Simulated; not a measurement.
# C2H5OSi radical: a few dozen steps of dynamics

Aim: follow C2H5OSi radical for 50 steps at constant energy (700 K) and see how far bonds stretch and how energy moves between motion and potential.

Computed with an electronic-structure code, Gaussian basis. Level: BLYP/def2-SVP.

## Step 1: The relaxed structure

An earlier PBE0-D4 in a triple-zeta def2 set relaxation fixed the geometry.

SMILES `C=C[SiH2][O]`, 9 atoms, charge 0, spin multiplicity 2.

Atoms are counted from 1 here; the program's logs count them from 0.

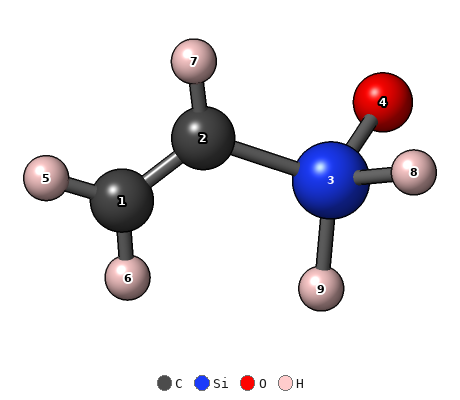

The geometry (carbon dark grey, silicon blue, oxygen red, hydrogen pink); atoms are numbered from 1 in the order of the file.

Geometry (Å):

```xyz
9
C2H5OSi
C     0.06684    1.43285   -0.58854
C     0.24862    0.11988   -0.70563
Si   -0.12180   -1.01833    0.70560
O    -1.17772   -2.23853    0.33346
H     0.28705    2.12537   -1.39630
H    -0.31228    1.87546    0.32920
H     0.62267   -0.28067   -1.64554
H     1.04936   -1.86767    1.09124
H    -0.57423   -0.19456    1.85952
```

## Step 2: Dynamics

Input file in.yaml:

```yaml
crystal:
  periodic: [false, false, false]
  atoms:
    - {symbol: C, position_ang: [0.066836, 1.432853, -0.588541]}
    - {symbol: C, position_ang: [0.248617, 0.119878, -0.705627]}
    - {symbol: Si, position_ang: [-0.121795, -1.018335, 0.705601]}
    - {symbol: O, position_ang: [-1.177723, -2.238529, 0.333459]}
    - {symbol: H, position_ang: [0.287051, 2.125368, -1.396301]}
    - {symbol: H, position_ang: [-0.312279, 1.875465, 0.329200]}
    - {symbol: H, position_ang: [0.622665, -0.280666, -1.645544]}
    - {symbol: H, position_ang: [1.049362, -1.867668, 1.091236]}
    - {symbol: H, position_ang: [-0.574233, -0.194565, 1.859518]}
basis:
  gaussian: {orbitals: def2-SVP}
magnetization: {spin_polarized: true, initial_magnetization: 1}
hamiltonian: {xc: {name: BLYP}}
md: {timestep: 1 fs, n_steps: 50, ensemble: nve, temperature: 700, initial_velocities: maxwell_boltzmann, seed: 420}
```

The run is started by

```
dft run in.yaml --threads 4 --pin off --events-out ev --progress --plain --max-ram 10444MiB
```

Output, cut to the lines that bear on the results:

```text
Functional definition: BLYP
  name "BLYP"
  cite "Becke, Phys. Rev. A 38, 3098 (1988) doi:10.1103/PhysRevA.38.3098"
  cite "Lee, Yang & Parr, Phys. Rev. B 37, 785 (1988) doi:10.1103/PhysRevB.37.785"
[...]
945 factors; their error is unknown
[...]
mean field -12070.74580066 eV, -443.5917263289 hartree, gradient 1.2e-5 eV, S^2 0.753165; 4 other end points of the search recorded, 0 dependent functions left out
[...]
reference -12070.74609354 eV, -443.5917370921 hartree; 20, 19 occupied and 65, 66 virtual orbitals, 945 factors
md step     0: t =     0.00 fs  T =   700.0 K  F+E_penalty+E_count = -12070.74580066 eV  E_kin = 0.633374 eV  conserved = -12070.11242667 eV  (108 SCF iters)
[...]
md step    12: t =    12.00 fs  T =   268.3 K  F+E_penalty+E_count = -12070.35037692 eV  E_kin = 0.242753 eV  conserved = -12070.10762351 eV  (40 SCF iters)
[...]
md step    24: t =    24.00 fs  T =   465.3 K  F+E_penalty+E_count = -12070.53030153 eV  E_kin = 0.420986 eV  conserved = -12070.10931507 eV  (42 SCF iters)
[...]
md step    36: t =    36.00 fs  T =   333.1 K  F+E_penalty+E_count = -12070.40767544 eV  E_kin = 0.301412 eV  conserved = -12070.10626348 eV  (42 SCF iters)
[...]
md step    48: t =    48.00 fs  T =   373.6 K  F+E_penalty+E_count = -12070.44582681 eV  E_kin = 0.338084 eV  conserved = -12070.10774323 eV  (45 SCF iters)
[...]
md step    49: t =    49.00 fs  T =   399.6 K  F+E_penalty+E_count = -12070.47165417 eV  E_kin = 0.361554 eV  conserved = -12070.11009967 eV  (42 SCF iters)
[...]
md step    50: t =    50.00 fs  T =   392.6 K  F+E_penalty+E_count = -12070.46682129 eV  E_kin = 0.355232 eV  conserved = -12070.11158942 eV  (96 SCF iters)
Total energy: -12070.46711823 eV, -443.5814849384 hartree
Atom 0 at     0.113750     1.547321    -0.657257 Å, force    -0.266644    -1.153415    -0.167065 eV/Å
Atom 1 at     0.217134     0.169401    -0.662532 Å, force     0.628004     1.637695    -0.308296 eV/Å
Atom 2 at    -0.112883    -1.052405     0.708606 Å, force    -1.230831    -0.263175    -0.134979 eV/Å
Atom 3 at    -1.196945    -2.295825     0.378397 Å, force    -0.129209    -0.194958    -0.250117 eV/Å
Atom 4 at     0.438885     2.153493    -1.551732 Å, force    -0.274513    -0.318819     0.717265 eV/Å
Atom 5 at    -0.376847     2.073839     0.194091 Å, force     0.321217     0.003621    -0.287242 eV/Å
Atom 6 at     0.703734    -0.246688    -1.568384 Å, force    -0.076587    -0.142547     0.045308 eV/Å
Atom 7 at     1.055231    -2.024472     0.800948 Å, force     0.193967     0.409408     0.423381 eV/Å
Atom 8 at    -0.875507    -0.393637     1.871498 Å, force     0.834597     0.022189    -0.038255 eV/Å
Dipole moment:     0.326420     0.438349    -0.003792 e Å
```

It took 58 s on 4 threads of Arm Neoverse V1, shared host.

## Step 3: The trajectory

Every 4 steps, with energies from the start:

| time (fs) | T (K) | potential (meV) | conserved (meV) | Si3–H8 (Å) |
| --- | --- | --- | --- | --- |
| 0.0 | 700 | 0.0 | 0.00 | 1.497 |
| 4.0 | 384 | 292.3 | 6.30 | 1.480 |
| 8.0 | 180 | 475.9 | 5.65 | 1.592 |
| 12.0 | 268 | 395.4 | 4.80 | 1.616 |
| 16.0 | 515 | 169.4 | 2.05 | 1.507 |
| 20.0 | 473 | 211.3 | 6.35 | 1.466 |
| 24.0 | 465 | 215.5 | 3.11 | 1.587 |
| 28.0 | 205 | 452.9 | 5.32 | 1.655 |
| 32.0 | 308 | 357.6 | 3.17 | 1.582 |
| 36.0 | 333 | 338.1 | 6.16 | 1.466 |
| 40.0 | 490 | 192.0 | 2.09 | 1.500 |
| 44.0 | 472 | 209.1 | 2.66 | 1.610 |
| 48.0 | 374 | 300.0 | 4.68 | 1.588 |

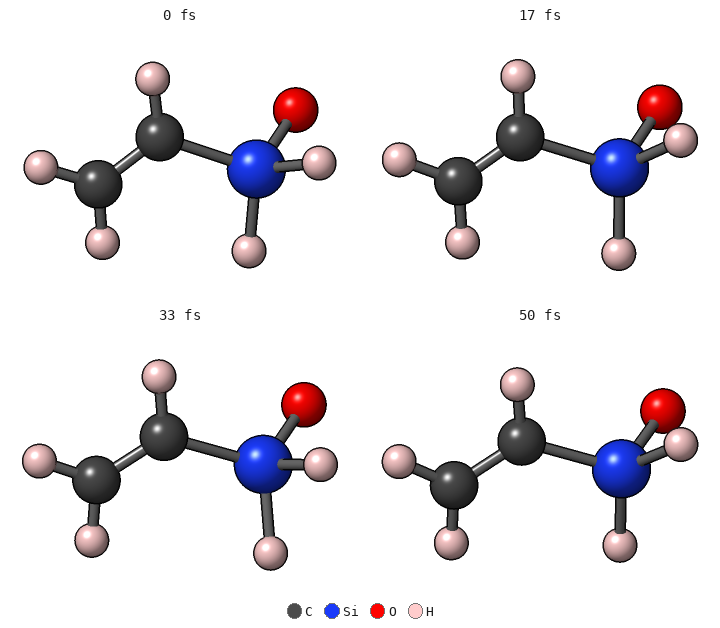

Four frames; sticks are those of the first frame.

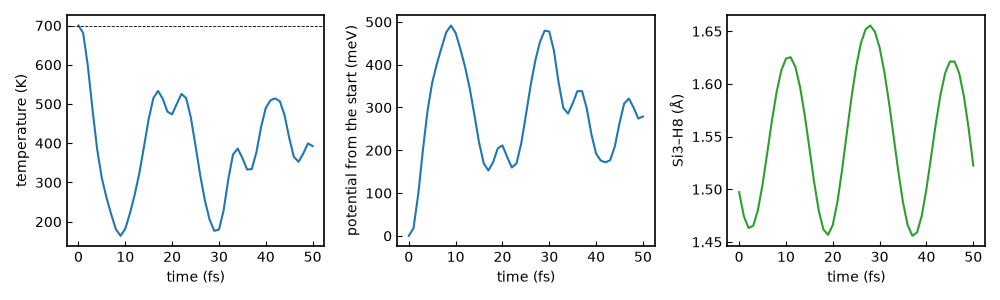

Temperature (the set value dashed), potential energy and the bond that swings most.

Positions (Å) and forces (eV/Å) at 50.0 fs:

```xyz
9

C     0.114    1.547   -0.657   -0.267   -1.153   -0.167
C     0.217    0.169   -0.663    0.628    1.638   -0.308
Si   -0.113   -1.052    0.709   -1.231   -0.263   -0.135
O    -1.197   -2.296    0.378   -0.129   -0.195   -0.250
H     0.439    2.153   -1.552   -0.275   -0.319    0.717
H    -0.377    2.074    0.194    0.321    0.004   -0.287
H     0.704   -0.247   -1.568   -0.077   -0.143    0.045
H     1.055   -2.024    0.801    0.194    0.409    0.423
H    -0.876   -0.394    1.871    0.835    0.022   -0.038
```

## Step 4: Outcome

| quantity | value |
| --- | --- |
| length | 50 steps of 1.0 fs |
| temperature, first and last frame | 700, 393 K |
| temperature, second half | mean 364 K, from 177 to 514 K |
| swing of the potential | 492 meV |
| largest change of the conserved energy | 7.03 meV |
| range of Si3–H8 | 1.456 to 1.655 Å |

The temperature starts at 700 K and ranges from 164 to 700 K; in so small a system it swings widely. The conserved energy moves by 7.03 meV, 1.4 % of the potential's swing, so the step is short enough for this stretch. Si3–H8 swings most, by 0.20 Å; no bond breaks. A run of 50 fs gives no averages.
